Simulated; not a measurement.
## Geometry relaxation, with input and output: HfH2 (part 1 of 2)

HfH2 (I4/mmm, 3 atoms in the cell), computed with DFT LDA, scalar-relativistic, plane waves, PAW, no spin polarisation.

The structure derives from an entry of the Crystallography Open Database. It belongs to a series of runs on one base structure; here: relaxed at 6 GPa. Figures and captions count atoms from 1; the log counts them from 0 in places.

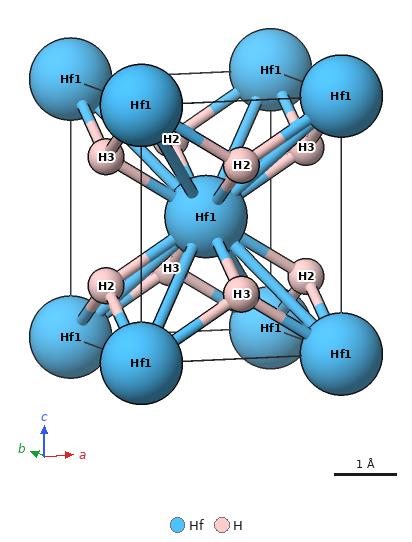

**Figure 1.** The structure as given in the input (ball-and-stick view of the cell 2 times as large as that of the calculation, set on its symmetry axes, seen slightly off an axis; atoms are numbered from 1 in the order of the input). An atom can appear more than once, as a periodic image.

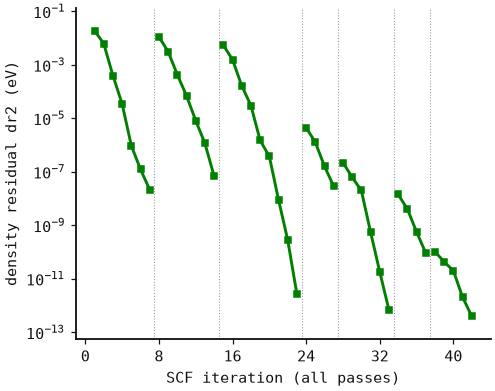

**Figure 2.** Convergence of the self-consistent field: density residual dr2 against the SCF iteration. The dotted lines part the SCF passes of the relaxation: geometry steps, rejected trials and re-solves on a re-selected basis. The 7 passes take 4 to 9 iterations each, 42 in all.

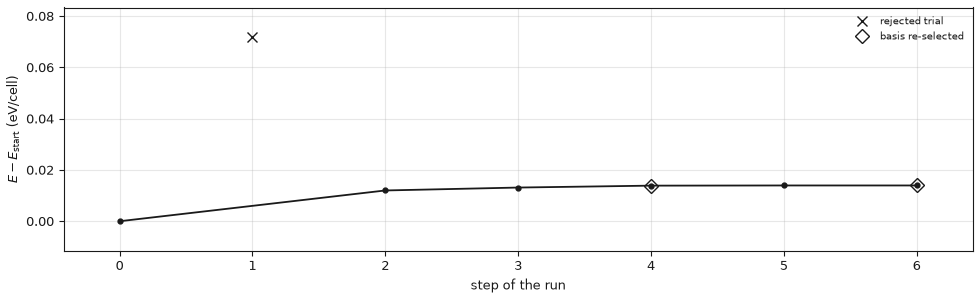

**Figure 3.** Progress of the relaxation, step by step (the first geometry is step 0 here and step 1 in the log).

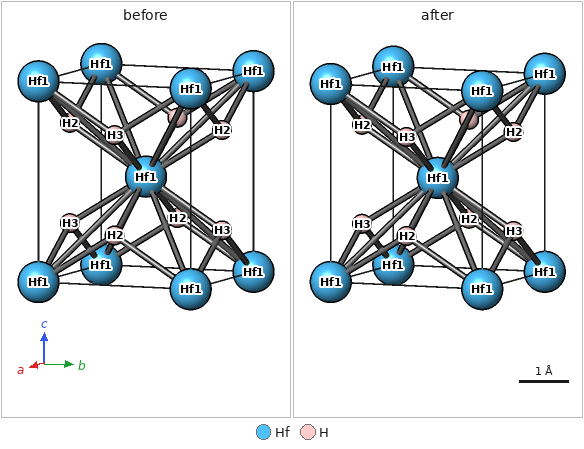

**Figure 4.** Before (left) and after (right) the relaxation, at one scale (ball-and-stick view of the cell 2 times as large as that of the calculation, set on its symmetry axes, seen slightly off an axis). After 4 geometry steps the energy has risen by 14.0 meV per cell of the calculation. With the target pressure of 6 GPa, the enthalpy E + pV changes by −7.2 meV per cell of the calculation. All forces vanish by symmetry, so only the cell relaxes. Pressure: 1.99 GPa at the start and 6.00 GPa at the end. The line search rejected the trial step at point 1 (counted from 0) and went back. 1 further SCF at an unchanged geometry re-selected the plane-wave basis for the new cell. The atoms keep their places relative to the cell (all moves are under 0.005 Å). Cell: a = b 3.422 → 3.406 Å (−0.5 %), c 4.200 → 4.143 Å (−1.3 %). Volume −2.3 %. Among the contacts that change: Hf1–Hf1 3.204 → 3.177 Å, Hf1–H2 2.008 → 1.993 Å. The space group stays I4/mmm (No. 139). The energy change given includes the shifts at the re-selections in mid-walk, which come without any move. A last SCF at the same geometry on a re-selected plane-wave basis shifts the energy by +0.0 meV per cell of the calculation. (Atoms are counted from 1 in the order of the input.)

The input and output of the run follow.

The input:
```yaml
crystal:
  lattice:
    - [-1.7111993957, 1.7111993957, 2.099765375]
    - [1.7111993957, -1.7111993957, 2.099765375]
    - [1.7111993957, 1.7111993957, -2.099765375]
  atoms:
    - { symbol: Hf, position: [0.0, 0.0, 0.0] }
    - { symbol: H, position: [0.75, 0.25, 0.5] }
    - { symbol: H, position: [0.25, 0.75, 0.5] }
basis:
  ecutwfc: 420
kpoints:
  mp_grid: { grid: [18, 18, 18] }
hamiltonian:
  xc: lda
scf:
  occupations: { method: fermi_dirac, width: 0.15 }
output:
  forces: true
  stress: true
  eigenvalues: true
relax:
  adjacent_minimum: "off"
  f_tol: 0.001
  max_steps: 60
  cell: { stress_tol: 0.02, p_target: 6.0 }
```

Launch command:
```bash
dft run input.yaml --threads 1 --pin off --max-ram 3072MiB --backend cpu --events-out ev --progress --plain --runs-dir out
```

What the program printed:
```
Engine: dft, x86_64-unknown-linux-gnu
Pseudopotentials: kind: paw
Pseudopotential: Hf, paw, valence charge 26, recommended cutoff 420 eV (normal), Hf.paw
Pseudopotential: H, paw, valence charge 1, recommended cutoff 420 eV (normal), H.paw
Functional definition: SPW92
  exchange = slater_x
  correlation = pw_c
Crystal: 3 atoms, lattice volume = 24.594 Å³
Basis set: ecut = 420 eV, 479 PW (Γ)
Bands: 18, of which v1, the nominal top of the filled ones, is band 14 counted from 1 (13 counted from 0)
Symmetry: 16 space group operations
Space group: I4/mmm (ITA 139), of the structure as read, at distance tolerance 2.9e-5 Å
k-points: 480 of 5832
Non-local potential: Hf, projectors of the file, l = 0: 3, l = 1: 2, l = 2: 2, l = 3: 3
Non-local potential: H, projectors of the file, l = 0: 2, l = 1: 1
PAW form: soft (Blöchl's): semilocal exchange-correlation on the pseudo side does not see the compensation charge
PAW frozen core: Hf, regenerated for the run's functional, and the local potential with it (the file was generated under x = pbe(κ = 0.804, μ = 0.2195149727645171), c = pbe(β = 0.06672455060314922))
PAW one-centre angular grid: Hf, 590 points (default); XC on 64 Gauss nodes
PAW one-centre angular grid: H, 110 points (default); XC on 64 Gauss nodes
Initial density: superposition of atomic densities (neutral atoms: chi_scale 0, normalization atom), corrected by the library's trained network
Initial wavefunctions: pseudopotential atomic-orbital guess
Functional: x = slater, c = lda
SCF iter   1: F=—  HF=-15509.904227 eV  |F-HF|=—  |Δ(HF+E_count)|=         —  Δρ=1.09e-2  dr2=1.89e-2  ethr=1.77e-3  ⟨swp⟩=4.7  Hψ=35411  notcnv=0
preconditioner: auto → Kerker (q_TF=auto, 2.788 Å⁻¹)  [metal: Δε(μ)=0.015 eV  Ē_g=18.804 eV  σ=0.150 eV  W_gap=0.02  n_scr=12 (ndim 8)  ℏωp=38.2 eV  f_vac=0.000  D(μ)=0.54/eV (n_scr^D=0)]
SCF iter   2: F=—  HF=-15509.898964 eV  |F-HF|=—  |Δ(HF+E_count)|=   5.26e-3  Δρ=6.16e-3  dr2=6.26e-3  ethr=6.75e-5  ⟨swp⟩=1.0  Hψ=12485  notcnv=0
SCF iter   3: F=—  HF=-15509.897354 eV  |F-HF|=—  |Δ(HF+E_count)|=   1.61e-3  Δρ=1.23e-3  dr2=3.97e-4  ethr=2.24e-5  ⟨swp⟩=2.0  Hψ=13157  notcnv=0
SCF iter   4: F=—  HF=-15509.896686 eV  |F-HF|=—  |Δ(HF+E_count)|=   6.67e-4  Δρ=5.50e-4  dr2=3.46e-5  ethr=1.42e-6  ⟨swp⟩=2.0  Hψ=15408  notcnv=0
SCF iter   5: F=—  HF=-15509.896690 eV  |F-HF|=—  |Δ(HF+E_count)|=   4.01e-6  Δρ=6.43e-5  dr2=9.51e-7  ethr=1.24e-7  ⟨swp⟩=2.0  Hψ=15392  notcnv=0
SCF iter   6: F=—  HF=-15509.896690 eV  |F-HF|=—  |Δ(HF+E_count)|=   8.30e-7  Δρ=2.25e-5  dr2=1.23e-7  ethr=3.57e-10  ⟨swp⟩=6.5  Hψ=44464  notcnv=0
SCF iter   7: F=-15509.896690 eV  HF=-15509.896690 eV  |F-HF|=1.62e-8  |Δ(HF+E_count)|=   1.42e-8  Δρ=8.05e-6  dr2=2.13e-8  ethr=3.57e-10  ⟨swp⟩=4.3  Hψ=31512  notcnv=0
SCF 1 converged in 7 iterations: F = -15509.896690 eV  dr2 = 2.13e-8
  greatest PAW one-centre occupation: 0.998 electrons in one spin orbital (limit 2), on the Hf atom at site 0 (counted from 0), in its partial waves of l = 3
relax step   1: F+E_penalty+E_count = -15509.89668959 eV  Δ(F+E_penalty+E_count) = +0.000e0 eV  max|allowed force component| = 2.891e-19 eV/Å  Δτ_max = 0.0000 Å  P = +1.992 GPa  Ω = 24.594 Å³  (7 SCF iters, dr2 threshold 1.00e-7 eV, accepted)
Crystal: 3 atoms, lattice volume = 23.068 Å³
Basis set: ecut = 420 eV, 467 PW (Γ)
Initial density: handed on by an earlier stage of this run
Initial wavefunctions: those handed on with the density
iter 1 solved again at ethr=3.87e-5 eV; its pass at ethr=3.10e-3 eV (dr2=1.08e-2 eV) is discarded
SCF iter   1: F=—  HF=-15509.829402 eV  |F-HF|=—  |Δ(HF+E_count)|=         —  Δρ=7.85e-3  dr2=1.11e-2  ethr=3.87e-5  ⟨swp⟩=1.0  Hψ=47651  notcnv=0
preconditioner: auto → Kerker (q_TF=auto, 2.818 Å⁻¹)  [metal: Δε(μ)=0.006 eV  Ē_g=18.883 eV  σ=0.150 eV  W_gap=0.01  n_scr=12 (ndim 8)  ℏωp=39.4 eV  f_vac=0.000  D(μ)=0.48/eV (n_scr^D=0)]
SCF iter   2: F=—  HF=-15509.826132 eV  |F-HF|=—  |Δ(HF+E_count)|=   3.27e-3  Δρ=4.03e-3  dr2=3.13e-3  ethr=3.87e-5  ⟨swp⟩=2.4  Hψ=15281  notcnv=0
SCF iter   3: F=—  HF=-15509.825163 eV  |F-HF|=—  |Δ(HF+E_count)|=   9.69e-4  Δρ=1.34e-3  dr2=4.27e-4  ethr=1.12e-5  ⟨swp⟩=2.0  Hψ=13283  notcnv=0
SCF iter   4: F=—  HF=-15509.824840 eV  |F-HF|=—  |Δ(HF+E_count)|=   3.23e-4  Δρ=6.97e-4  dr2=6.93e-5  ethr=1.52e-6  ⟨swp⟩=2.0  Hψ=15415  notcnv=0
SCF iter   5: F=—  HF=-15509.824825 eV  |F-HF|=—  |Δ(HF+E_count)|=   1.47e-5  Δρ=2.82e-4  dr2=8.24e-6  ethr=2.47e-7  ⟨swp⟩=2.1  Hψ=10176  notcnv=0
SCF iter   6: F=—  HF=-15509.824834 eV  |F-HF|=—  |Δ(HF+E_count)|=   8.44e-6  Δρ=7.17e-5  dr2=1.15e-6  ethr=2.94e-8  ⟨swp⟩=2.0  Hψ=10996  notcnv=0
SCF iter   7: F=-15509.824834 eV  HF=-15509.824834 eV  |F-HF|=1.18e-8  |Δ(HF+E_count)|=   1.12e-7  Δρ=2.27e-5  dr2=6.84e-8  ethr=1.07e-9  ⟨swp⟩=5.8  Hψ=40638  notcnv=0
SCF 2 converged in 7 iterations: F = -15509.824834 eV  dr2 = 6.84e-8
relax step   2: F+E_penalty+E_count = -15509.82483371 eV  Δ(F+E_penalty+E_count) = +7.186e-2 eV  max|allowed force component| = 9.203e-31 eV/Å  Δτ_max = 0.0000 Å  P = +14.265 GPa  Ω = 23.068 Å³  energy of the carried Pulay correction = +2.160e-3 eV  (7 SCF iters, dr2 threshold 3.00e-7 eV, rejected (line search))
Crystal: 3 atoms, lattice volume = 24.064 Å³
iter 1 solved again at ethr=1.76e-5 eV; its pass at ethr=3.10e-3 eV (dr2=4.93e-3 eV) is discarded
SCF iter   1: F=—  HF=-15509.886923 eV  |F-HF|=—  |Δ(HF+E_count)|=         —  Δρ=5.32e-3  dr2=5.45e-3  ethr=1.76e-5  ⟨swp⟩=2.0  Hψ=47043  notcnv=0
preconditioner: auto → Kerker (q_TF=auto, 2.798 Å⁻¹)  [metal: Δε(μ)=0.010 eV  Ē_g=18.892 eV  σ=0.150 eV  W_gap=0.02  n_scr=12 (ndim 8)  ℏωp=38.6 eV  f_vac=0.000  D(μ)=0.51/eV (n_scr^D=0)]
SCF iter   2: F=—  HF=-15509.885332 eV  |F-HF|=—  |Δ(HF+E_count)|=   1.59e-3  Δρ=2.74e-3  dr2=1.56e-3  ethr=1.76e-5  ⟨swp⟩=3.0  Hψ=16038  notcnv=0
SCF iter   3: F=—  HF=-15509.884856 eV  |F-HF|=—  |Δ(HF+E_count)|=   4.75e-4  Δρ=8.01e-4  dr2=1.65e-4  ethr=5.57e-6  ⟨swp⟩=2.0  Hψ=13053  notcnv=0
SCF iter   4: F=—  HF=-15509.884695 eV  |F-HF|=—  |Δ(HF+E_count)|=   1.61e-4  Δρ=4.40e-4  dr2=3.00e-5  ethr=5.90e-7  ⟨swp⟩=2.0  Hψ=15483  notcnv=0
SCF iter   5: F=—  HF=-15509.884685 eV  |F-HF|=—  |Δ(HF+E_count)|=   1.02e-5  Δρ=1.01e-4  dr2=1.50e-6  ethr=1.07e-7  ⟨swp⟩=2.0  Hψ=9207  notcnv=0
SCF iter   6: F=—  HF=-15509.884689 eV  |F-HF|=—  |Δ(HF+E_count)|=   4.39e-6  Δρ=3.37e-5  dr2=3.74e-7  ethr=5.34e-9  ⟨swp⟩=2.0  Hψ=14735  notcnv=0
SCF iter   7: F=—  HF=-15509.884689 eV  |F-HF|=—  |Δ(HF+E_count)|=   1.77e-7  Δρ=6.56e-6  dr2=8.99e-9  ethr=1.34e-9  ⟨swp⟩=2.0  Hψ=15396  notcnv=0
SCF iter   8: F=—  HF=-15509.884689 eV  |F-HF|=—  |Δ(HF+E_count)|=   4.25e-9  Δρ=1.32e-6  dr2=2.79e-10  ethr=3.21e-11  ⟨swp⟩=2.0  Hψ=14960  notcnv=0
SCF iter   9: F=-15509.884689 eV  HF=-15509.884689 eV  |F-HF|=5.46e-12  |Δ(HF+E_count)|=  3.46e-11  Δρ=1.35e-7  dr2=2.61e-12  ethr=1.00e-12  ⟨swp⟩=4.8  Hψ=46800  notcnv=0
SCF 3 converged in 9 iterations: F = -15509.884689 eV  dr2 = 2.61e-12
relax step   3: F+E_penalty+E_count = -15509.88468930 eV  Δ(F+E_penalty+E_count) = +1.200e-2 eV  max|allowed force component| = 1.084e-19 eV/Å  Δτ_max = 0.0000 Å  P = +5.773 GPa  Ω = 24.064 Å³  energy of the carried Pulay correction = +7.372e-4 eV  (9 SCF iters, accepted)
Crystal: 3 atoms, lattice volume = 24.031 Å³
iter 1 solved again at ethr=1.83e-8 eV; its pass at ethr=3.10e-3 eV (dr2=5.12e-6 eV) is discarded
SCF iter   1: F=—  HF=-15509.883553 eV  |F-HF|=—  |Δ(HF+E_count)|=         —  Δρ=1.55e-4  dr2=4.50e-6  ethr=1.83e-8  ⟨swp⟩=2.0  Hψ=45290  notcnv=0
preconditioner: auto → Kerker (q_TF=auto, 2.799 Å⁻¹)  [metal: Δε(μ)=0.010 eV  Ē_g=18.830 eV  σ=0.150 eV  W_gap=0.02  n_scr=12 (ndim 8)  ℏωp=38.6 eV  f_vac=0.000  D(μ)=0.51/eV (n_scr^D=0)]
SCF iter   2: F=—  HF=-15509.883552 eV  |F-HF|=—  |Δ(HF+E_count)|=   1.32e-6  Δρ=7.95e-5  dr2=1.26e-6  ethr=1.61e-8  ⟨swp⟩=2.7  Hψ=15522  notcnv=0
SCF iter   3: F=—  HF=-15509.883551 eV  |F-HF|=—  |Δ(HF+E_count)|=   3.84e-7  Δρ=2.52e-5  dr2=1.60e-7  ethr=4.49e-9  ⟨swp⟩=2.0  Hψ=13097  notcnv=0
SCF iter   4: F=-15509.883551 eV  HF=-15509.883551 eV  |F-HF|=2.60e-9  |Δ(HF+E_count)|=   1.21e-7  Δρ=1.35e-5  dr2=2.85e-8  ethr=5.39e-10  ⟨swp⟩=5.6  Hψ=38268  notcnv=0
SCF 4 converged in 4 iterations: F = -15509.883551 eV  dr2 = 2.85e-8
relax step   4: F+E_penalty+E_count = -15509.88355120 eV  Δ(F+E_penalty+E_count) = +1.138e-3 eV  max|allowed force component| = 1.084e-19 eV/Å  Δτ_max = 0.0000 Å  P = +6.009 GPa  Ω = 24.031 Å³  energy of the carried Pulay correction = +7.826e-4 eV  (4 SCF iters, dr2 threshold 1.51e-7 eV, accepted)
Initial wavefunctions: pseudopotential atomic-orbital guess (no wavefunctions were taken with the density)
iter 1 solved again at ethr=1.86e-9 eV; its pass at ethr=3.10e-3 eV (dr2=5.22e-7 eV) is discarded
```

Cost: the LDA cell relaxation behind this (3 atoms in its input) took 2.4 min (wall time) on one thread of Intel Xeon Platinum 8259CL (Skylake/Cascade Lake), with a peak memory of 0.53 GiB. The host was shared, and the program was a development build.
